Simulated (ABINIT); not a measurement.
Run report: MoS₂, single-point calculation

- system: MoS₂ (P-3m1, 6 atoms in the cell)
- method: Kohn-Sham DFT of a periodic cell, PBE, JTH PAW PBE v2.0, no spin polarisation (ABINIT 10.8.3)

The structure derives from a Materials Project entry.

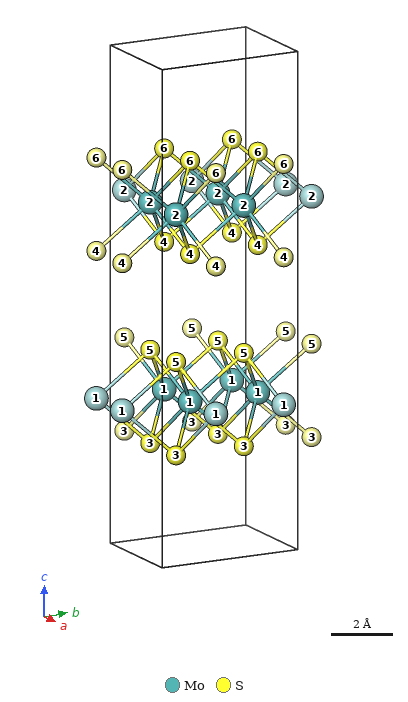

Fig. 1: The structure as given in the input (ball-and-stick view of the 2 × 2 repeat of the cell, with the vacuum cut short, seen slightly off an axis; neighbours outside the cell are drawn fainter; atoms are numbered from 1 in the order of the input).

Input file:
```
# Pseudopotentials
pp_dirpath "./"
pseudos "Mo.GGA_PBE-JTH.xml, S.GGA_PBE-JTH.xml"

# Structure
acell 3*1.0 Angstrom
rprim
     3.1845414560     0.0000000000     0.0000000000
    -1.5922707280     2.7578938003     0.0000000000
     0.0000000000     0.0000000000    21.6705347200
ntypat 2
znucl 42 16
natom 6
typat 1 1 2 2 2 2
xcart
    -0.0000000002     1.8385958670    18.4450973165
     1.5922707282     0.9192979333     3.2254374035
     1.5922707282     0.9192979333    16.8948990826
    -0.0000000002     1.8385958670     1.6740704777
     1.5922707282     0.9192979333    19.9964642423
    -0.0000000002     1.8385958670     4.7756356374 Angstrom

# Plane-wave basis
ecut 20.0
pawecutdg 40.0
pawxcdev 0

# k points
kptopt 1
ngkpt 10 10 2
nshiftk 1
shiftk 0.0 0.0 0.0

# Exchange and correlation
ixc 11

# Bands and occupations
nband 32
occopt 3
tsmear 0.00183747

# SCF cycle
nstep 100
tolvrs 1.0e-9

# Output
iomode 3
prtwf 0
prtden 0
prteig 0
prtebands 0
enunit 1
```

Run on 1 thread of Arm Neoverse V2, 24 GiB of memory available, shared host.

Command:
```bash
abinit run.abi > log 2>&1
```

Output:
```
.Version 10.8.3 of ABINIT
 Symmetries : space group P-3 m 1 (#164); Bravais hP (primitive hexag.)
================================================================================
 Values of the parameters that define the memory need of the present run
     intxc =       0    ionmov =       0      iscf =      17    lmnmax =      18
     lnmax =       6     mgfft =     180  mpssoang =       3    mqgrid =   11660
     natom =       6  nloc_mem =       2    nspden =       1   nspinor =       1
    nsppol =       1      nsym =      12    n1xccc =       1    ntypat =       2
    occopt =       3   xclevel =       2
       mpw =        5548          nfft =      131220          nkpt =          28
 PAW method is used; the additional fine FFT grid is defined by:
   mgfftf=       240    nfftf =    311040
================================================================================
================================================================================

--------------------------------------------------------------------------------
------------- Echo of variables that govern the present computation ------------
--------------------------------------------------------------------------------
 -outvars: echo values of preprocessed input variables --------
            acell      1.8897261259E+00  1.8897261259E+00  1.8897261259E+00 Bohr
              amu      9.59400000E+01  3.20660000E+01
             ecut      2.00000000E+01 Hartree
           enunit           1
              ixc          11
         kptrlatt       10    0    0      0   10    0      0    0    2
          kptrlen      6.01791119E+01
            natom           6
            nband          32
            ngfft          27      27     180
          ngfftdg          36      36     240
             nkpt          28
            nstep         100
             nsym          12
           ntypat           2
           occopt           3
        pawecutdg      4.00000000E+01 Hartree
         pawxcdev           0
           prtden           0
        prtebands           0
           prteig           0
            prtwf           0
            rprim      3.1845414560E+00  0.0000000000E+00  0.0000000000E+00
                      -1.5922707280E+00  2.7578938003E+00  0.0000000000E+00
                       0.0000000000E+00  0.0000000000E+00  2.1670534720E+01
          spgroup         164
           tolvrs      1.00000000E-09
           tsmear      1.83747000E-03 Hartree
            typat      1  1  2  2  2  2
           useylm           1
           xangst     -3.7226170652E-16  1.8385958669E+00  1.8445097317E+01
                       1.5922707280E+00  9.1929793343E-01  3.2254374035E+00
                       1.5922707280E+00  9.1929793343E-01  1.6894899083E+01
                      -3.7226170652E-16  1.8385958669E+00  1.6740704777E+00
                       1.5922707280E+00  9.1929793343E-01  1.9996464242E+01
                      -3.7226170652E-16  1.8385958669E+00  4.7756356374E+00
            xcart     -7.0347267249E-16  3.4744426446E+00  3.4856182294E+01
                       3.0089555942E+00  1.7372213223E+00  6.0951933289E+00
                       3.0089555942E+00  1.7372213223E+00  3.1926732191E+01
                      -7.0347267249E-16  3.4744426446E+00  3.1635347183E+00
                       3.0089555942E+00  1.7372213223E+00  3.7787840904E+01
                      -7.0347267249E-16  3.4744426446E+00  9.0246434318E+00
             xred      3.3333333333E-01  6.6666666667E-01  8.5116023000E-01
                       6.6666666667E-01  3.3333333333E-01  1.4883977000E-01
                       6.6666666667E-01  3.3333333333E-01  7.7962539000E-01
                       3.3333333333E-01  6.6666666667E-01  7.7251000002E-02
                       6.6666666667E-01  3.3333333333E-01  9.2274900000E-01
                       3.3333333333E-01  6.6666666667E-01  2.2037461000E-01
            znucl       42.00000   16.00000

================================================================================

 chkinp: Checking input parameters for consistency.

================================================================================
== DATASET  1 ==================================================================

--- !DatasetInfo
iteration_state: {dtset: 1, }
dimensions: {natom: 6, nkpt: 28, mband: 32, nsppol: 1, nspinor: 1, nspden: 1, mpw: 5548, }
cutoff_energies: {ecut:  20.0, pawecutdg:  40.0, }
electrons: {nelect:   5.20000000E+01, charge:   0.00000000E+00, occopt:   3.00000000E+00, tsmear:   1.83747000E-03, }
meta: {optdriver: 0, ionmov: 0, optcell: 0, iscf: 17, paral_kgb: 0, }
...

 Exchange-correlation functional for the present dataset will be:
  GGA: Perdew-Burke-Ernzerhof functional - ixc=11
  J.P.Perdew, K.Burke, M.Ernzerhof, PRL 77, 3865 (1996)

 Real(R)+Recip(G) space primitive vectors, cartesian coordinates (Bohr,Bohr^-1):
 R(1)=  6.0179112  0.0000000  0.0000000  G(1)=  0.1661706  0.0959386  0.0000000
 R(2)= -3.0089556  5.2116640  0.0000000  G(2)=  0.0000000  0.1918773  0.0000000
 R(3)=  0.0000000  0.0000000 40.9513756  G(3)=  0.0000000  0.0000000  0.0244192
 Unit cell volume ucvol=  1.2843715E+03 bohr^3
 Angles (23,13,12)=  9.00000000E+01  9.00000000E+01  1.20000000E+02 degrees

 Coarse grid specifications (used for wave-functions):

 getcut: wavevector=  0.0000  0.0000  0.0000  ngfft=  27  27 180
         ecut(hartree)=     20.000   => boxcut(ratio)=   2.14820

 Fine grid specifications (used for densities):

 getcut: wavevector=  0.0000  0.0000  0.0000  ngfft=  36  36 240
         ecut(hartree)=     40.000   => boxcut(ratio)=   2.05848

--- Pseudopotential description ------------------------------------------------
- pspini: atom type   1  psp file is ./Mo.GGA_PBE-JTH.xml
 Pseudopotential format is: paw10
 basis_size (lnmax)=  6 (lmn_size= 18), orbitals=   0   0   1   1   2   2
 Spheres core radius: rc_sph= 2.20740211
 Shapefunction is SIN type: shapef(r)=[sin(pi*r/rshp)/(pi*r/rshp)]**2
 Radius for shape functions =  1.91008465
 Compensation charge density is not taken into account in XC energy/potential

- pspini: atom type   2  psp file is ./S.GGA_PBE-JTH.xml
 Pseudopotential format is: paw10
 basis_size (lnmax)=  4 (lmn_size=  8), orbitals=   0   0   1   1
 Spheres core radius: rc_sph= 1.90380259
 Shapefunction is SIN type: shapef(r)=[sin(pi*r/rshp)/(pi*r/rshp)]**2
 Radius for shape functions =  1.40128485
 Compensation charge density is not taken into account in XC energy/potential

   3.55438669E+03                                ecore*ucvol(ha*bohr**3)
--------------------------------------------------------------------------------

================================================================================

--- !BeginCycle
iteration_state: {dtset: 1, }
solver: {iscf: 17, nstep: 100, nline: 4, wfoptalg: 10, }
tolerances: {tolvrs: 1.00E-09, }
...

     iter   Etot(hartree)      deltaE(h)  residm     nres2
 ETOT  1  -178.74528914389    -1.787E+02 4.614E-01 2.785E+01
 ETOT  2  -179.20883221808    -4.635E-01 1.727E-02 1.010E+01
 ETOT  3  -179.18166981637     2.716E-02 1.387E-02 1.281E+00
 ETOT  4  -179.18090527154     7.645E-04 3.590E-03 1.596E-01
 ETOT  5  -179.18053110706     3.742E-04 1.670E-03 2.285E-02
 ETOT  6  -179.18035023825     1.809E-04 1.259E-03 6.848E-03
 ETOT  7  -179.18024780466     1.024E-04 7.959E-04 1.252E-03
 ETOT  8  -179.18018335521     6.445E-05 6.641E-04 6.997E-04
 ETOT  9  -179.18014379177     3.956E-05 4.987E-04 5.320E-04
 ETOT 10  -179.18010475883     3.903E-05 6.064E-04 3.975E-04
 ETOT 11  -179.18007378017     3.098E-05 5.333E-04 3.097E-04
 ETOT 12  -179.18004570031     2.808E-05 5.331E-04 2.295E-04
 ETOT 13  -179.18003127547     1.442E-05 4.266E-04 1.810E-04
 ETOT 14  -179.18002635855     4.917E-06 4.231E-04 1.610E-04
 ETOT 15  -179.18002612251     2.360E-07 2.718E-04 1.600E-04
 ETOT 16  -179.18002610677     1.574E-08 5.094E-04 1.596E-04
 ETOT 17  -179.18002647850    -3.717E-07 1.633E-04 1.617E-04
 ETOT 18  -179.18001800643     8.472E-06 5.474E-04 1.044E-04
 ETOT 19  -179.18001828429    -2.779E-07 1.525E-04 8.035E-05
 ETOT 20  -179.18002295469    -4.670E-06 4.949E-04 5.618E-05
 ETOT 21  -179.18002943648    -6.482E-06 1.212E-04 3.830E-05
 ETOT 22  -179.18003598110    -6.545E-06 3.767E-04 2.636E-05
 ETOT 23  -179.18003166334     4.318E-06 8.377E-05 2.795E-05
 ETOT 24  -179.18006771179    -3.605E-05 2.603E-04 1.042E-05
 ETOT 25  -179.18006637593     1.336E-06 5.279E-05 1.910E-06
 ETOT 26  -179.18006925727    -2.881E-06 1.585E-04 1.301E-06
 ETOT 27  -179.18006959733    -3.401E-07 4.139E-05 6.481E-07
 ETOT 28  -179.18006966596    -6.863E-08 9.106E-05 1.238E-07
 ETOT 29  -179.18006968113    -1.516E-08 3.314E-05 1.031E-07
 ETOT 30  -179.18006971297    -3.185E-08 5.080E-05 8.952E-09
 ETOT 31  -179.18006973666    -2.369E-08 2.451E-05 2.351E-09
 ETOT 32  -179.18006973859    -1.926E-09 2.783E-05 1.538E-09
 ETOT 33  -179.18006974040    -1.818E-09 1.941E-05 4.463E-10

 At SCF step   33       nres2   =  4.46E-10 < tolvrs=  1.00E-09 =>converged.

 Cartesian components of stress tensor (hartree/bohr^3)
  sigma(1 1)= -1.75159622E-05  sigma(3 2)=  0.00000000E+00
  sigma(2 2)= -1.75159622E-05  sigma(3 1)=  0.00000000E+00
  sigma(3 3)= -4.56327400E-05  sigma(2 1)=  0.00000000E+00

--- !ResultsGS
iteration_state: {dtset: 1, }
comment   : Summary of ground state results
lattice_vectors:
- [  6.0179112,   0.0000000,   0.0000000, ]
- [ -3.0089556,   5.2116640,   0.0000000, ]
- [  0.0000000,   0.0000000,  40.9513756, ]
lattice_lengths: [   6.01791,    6.01791,   40.95138, ]
lattice_angles: [ 90.000,  90.000, 120.000, ] # degrees, (23, 13, 12)
lattice_volume:   1.2843715E+03
convergence: {deltae: -1.818E-09, res2:  4.463E-10, residm:  1.941E-05, diffor: null, }
etotal    :  -1.79180070E+02
entropy   :   0.00000000E+00
fermie    :   1.00305972E-01
cartesian_stress_tensor: # hartree/bohr^3
- [ -1.75159622E-05,   0.00000000E+00,   0.00000000E+00, ]
- [  0.00000000E+00,  -1.75159622E-05,   0.00000000E+00, ]
- [  0.00000000E+00,   0.00000000E+00,  -4.56327400E-05, ]
pressure_GPa:   7.9108E-01
xred      :
- [  3.3333E-01,   6.6667E-01,   8.5116E-01, Mo]
- [  6.6667E-01,   3.3333E-01,   1.4884E-01, Mo]
- [  6.6667E-01,   3.3333E-01,   7.7963E-01,  S]
- [  3.3333E-01,   6.6667E-01,   7.7251E-02,  S]
- [  6.6667E-01,   3.3333E-01,   9.2275E-01,  S]
- [  3.3333E-01,   6.6667E-01,   2.2037E-01,  S]
cartesian_forces: # hartree/bohr
- [ -6.52514496E-30,  -2.52946896E-29,  -2.58307870E-05, ]
- [ -1.21181263E-29,  -4.14402362E-29,   2.58307870E-05, ]
- [  4.66081783E-30,   3.92874966E-29,  -4.67518366E-03, ]
- [ -2.33040891E-29,  -2.85237989E-29,  -3.44121136E-03, ]
- [ -1.21181263E-29,  -9.14914305E-30,   3.44121136E-03, ]
- [  4.94046690E-29,   6.51203711E-29,   4.67518366E-03, ]
force_length_stats: {min:   2.58307870E-05, max:   4.67518366E-03, mean:   2.71407527E-03, }
...

 Integrated electronic density in atomic spheres:
 ------------------------------------------------
 Atom  Sphere_radius  Integrated_density
    1        2.20740         11.28314227
    2        2.20740         11.28314227
    3        1.90380          3.59647857
    4        1.90380          3.59096774
    5        1.90380          3.59096774
    6        1.90380          3.59647857

================================================================================

 ----iterations are completed or convergence reached----

 Mean square residual over all n,k,spin=   79.768E-09; max=  19.414E-06
 reduced coordinates (array xred) for    6 atoms
       0.333333333333      0.666666666667      0.851160230000
       0.666666666667      0.333333333333      0.148839770000
       0.666666666667      0.333333333333      0.779625390001
       0.333333333333      0.666666666667      0.077251000002
       0.666666666667      0.333333333333      0.922748999998
       0.333333333333      0.666666666667      0.220374609999
 rms dE/dt=  7.9243E-02; max dE/dt=  1.9146E-01; dE/dt below (all hartree)
    1      -0.000000000000      0.000000000000      0.001057806261
    2      -0.000000000000      0.000000000000     -0.001057806261
    3      -0.000000000000     -0.000000000000      0.191455202262
    4       0.000000000000      0.000000000000      0.140922338924
    5      -0.000000000000     -0.000000000000     -0.140922338924
    6      -0.000000000000     -0.000000000000     -0.191455202262

 cartesian coordinates (angstrom) at end:
    1     -0.00000000000000     1.83859586686667    18.44509731650000
    2      1.59227072800000     0.91929793343333     3.22543740350000
    3      1.59227072800000     0.91929793343333    16.89489908260000
    4     -0.00000000000000     1.83859586686667     1.67407047770000
    5      1.59227072800000     0.91929793343333    19.99646424230000
    6     -0.00000000000000     1.83859586686667     4.77563563740000

 cartesian forces (hartree/bohr) at end:
    1     -0.00000000000000    -0.00000000000000    -0.00002583078699
    2     -0.00000000000000    -0.00000000000000     0.00002583078699
    3      0.00000000000000     0.00000000000000    -0.00467518366233
    4     -0.00000000000000    -0.00000000000000    -0.00344121135812
    5     -0.00000000000000    -0.00000000000000     0.00344121135812
    6      0.00000000000000     0.00000000000000     0.00467518366233
 frms,max,avg= 1.9350551E-03 4.6751837E-03   0.000E+00  0.000E+00  0.000E+00 h/b

 cartesian forces (eV/Angstrom) at end:
    1     -0.00000000000000    -0.00000000000000    -0.00132827247262
    2     -0.00000000000000    -0.00000000000000     0.00132827247262
    3      0.00000000000000     0.00000000000000    -0.24040760991175
    4     -0.00000000000000    -0.00000000000000    -0.17695420277733
    5     -0.00000000000000    -0.00000000000000     0.17695420277733
    6      0.00000000000000     0.00000000000000     0.24040760991175
 frms,max,avg= 9.9504535E-02 2.4040761E-01   0.000E+00  0.000E+00  0.000E+00 e/A
 length scales=  1.889726125908  1.889726125908  1.889726125908 bohr
              =  1.000000000000  1.000000000000  1.000000000000 angstroms
 Fermi (or HOMO) energy (eV) =   2.72946   Average Vxc (eV)=  -6.60795
 Eigenvalues (   eV  ) for nkpt=  28  k points:
 kpt#   1, nband= 32, wtk=  0.00500, kpt=  0.0000  0.0000  0.0000 (reduced coord)
 -59.16340  -59.16340  -33.29567  -33.29566  -33.09605  -33.09605  -33.09605  -33.09605
 -12.44684  -12.37654  -11.12240  -11.00376   -4.09181   -3.75356   -0.95063   -0.95063
  -0.94756   -0.94756   -0.42104    0.16770    0.16770    0.17870    0.17870    0.37442
   1.60554    2.08925    4.47624    4.47634    4.48412    4.48417    4.73964    4.76209
 prteigrs : prtvol=0 or 1, do not print more k-points.

--- !EnergyTerms
iteration_state     : {dtset: 1, }
comment             : Components of total free energy in Hartree
kinetic             :  3.71826588024698E+01
hartree             :  4.30911723764139E+02
xc                  : -2.25398113970200E+01
Ewald energy        :  2.67724934796488E+02
psp_core            :  2.76741314269315E+00
local_psp           : -9.20608727373603E+02
PAW spherical_terms :  2.53817276986681E+01
internal            : -1.79180080566166E+02
'-kT*entropy'       : -3.75529015787866E-09
total_energy        : -1.79180080569921E+02
total_energy_eV     : -4.87573837997411E+03
...

--- !EnergyTermsDC
iteration_state     : {dtset: 1, }
comment             : '"Double-counting" decomposition of free energy'
band_energy         : -2.77424495213847E+01
Ewald energy        :  2.67724934796488E+02
psp_core            :  2.76741314269315E+00
xc_dc               : -4.28152218457476E+02
PAW spherical_terms :  6.22225030303151E+00
internal            : -1.79180069736648E+02
'-kT*entropy'       : -3.75529015787866E-09
total_energy_dc     : -1.79180069740403E+02
total_energy_dc_eV  : -4.87573808528793E+03
...

--- !EnergyTermsWithPAWCore
iteration_state     : {dtset: 1, }
comment             : 'Components of total free energy, including PAW core contributions'
Total energy        : -9.69502072415300E+03
Total energy DC     : -9.69502071332348E+03
Total energy (eV)   : -2.63814953587718E+05
Total energy DC (eV): -2.63814953293031E+05
...

 Cartesian components of stress tensor (hartree/bohr^3)
  sigma(1 1)= -1.75159622E-05  sigma(3 2)=  0.00000000E+00
  sigma(2 2)= -1.75159622E-05  sigma(3 1)=  0.00000000E+00
  sigma(3 3)= -4.56327400E-05  sigma(2 1)=  0.00000000E+00

-Cartesian components of stress tensor (GPa)         [Pressure=  7.9108E-01 GPa]
- sigma(1 1)= -5.15337399E-01  sigma(3 2)=  0.00000000E+00
- sigma(2 2)= -5.15337399E-01  sigma(3 1)=  0.00000000E+00
- sigma(3 3)= -1.34256156E+00  sigma(2 1)=  0.00000000E+00

== END DATASET(S) ==============================================================
================================================================================

 -outvars: echo values of variables after computation  --------
            acell      1.8897261259E+00  1.8897261259E+00  1.8897261259E+00 Bohr
           etotal     -1.7918006974E+02
            fcart     -6.5251449561E-30 -2.5294689608E-29 -2.5830786993E-05
                      -1.2118126347E-29 -4.1440236166E-29  2.5830786993E-05
                       4.6608178258E-30  3.9287496625E-29 -4.6751836623E-03
                      -2.3304089129E-29 -2.8523798920E-29 -3.4412113581E-03
                      -1.2118126347E-29 -9.1491430497E-30  3.4412113581E-03
                       4.9404668954E-29  6.5120371118E-29  4.6751836623E-03
            rprim      3.1845414560E+00  0.0000000000E+00  0.0000000000E+00
                      -1.5922707280E+00  2.7578938003E+00  0.0000000000E+00
                       0.0000000000E+00  0.0000000000E+00  2.1670534720E+01
           strten     -1.7515962161E-05 -1.7515962160E-05 -4.5632739960E-05
                       0.0000000000E+00  0.0000000000E+00  0.0000000000E+00
           xangst     -3.7226170652E-16  1.8385958669E+00  1.8445097317E+01
                       1.5922707280E+00  9.1929793343E-01  3.2254374035E+00
                       1.5922707280E+00  9.1929793343E-01  1.6894899083E+01
                      -3.7226170652E-16  1.8385958669E+00  1.6740704777E+00
                       1.5922707280E+00  9.1929793343E-01  1.9996464242E+01
                      -3.7226170652E-16  1.8385958669E+00  4.7756356374E+00
             xred      3.3333333333E-01  6.6666666667E-01  8.5116023000E-01
                       6.6666666667E-01  3.3333333333E-01  1.4883977000E-01
                       6.6666666667E-01  3.3333333333E-01  7.7962539000E-01
                       3.3333333333E-01  6.6666666667E-01  7.7251000002E-02
                       6.6666666667E-01  3.3333333333E-01  9.2274900000E-01
                       3.3333333333E-01  6.6666666667E-01  2.2037461000E-01
 Calculation completed.
```

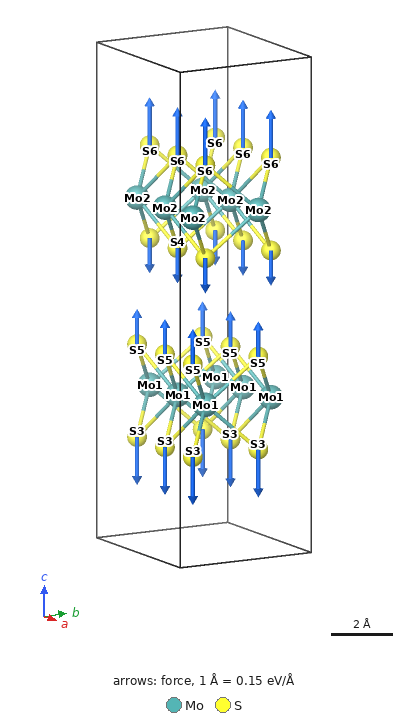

Fig. 2: Forces on the atoms as blue arrows (ball-and-stick view of the 3 × 2 repeat of the cell, with the vacuum cut short, seen slightly off an axis; atoms are numbered from 1 in the order of the input); the smallest are left out. The largest act on S3, S6 (0.24 eV/Å); S4, S5 (0.18 eV/Å). The geometry is not a stationary point of this energy.

Key numbers:

| quantity | value |
| --- | --- |
| outcome | converged |
| space group (tolerance 0.01 Å) | P-3m1 (164) |
| electrons treated | 52 |
| free energy | −4875.7381 eV |
| Fermi energy | 2.729 eV |
| gap on the k-point mesh | 1.39 eV |
| pressure | 0.79 GPa |
| largest force (length of the vector) | 0.240 eV/Å |
| wall time | 9.4 min |
| peak memory | 0.3 GiB |
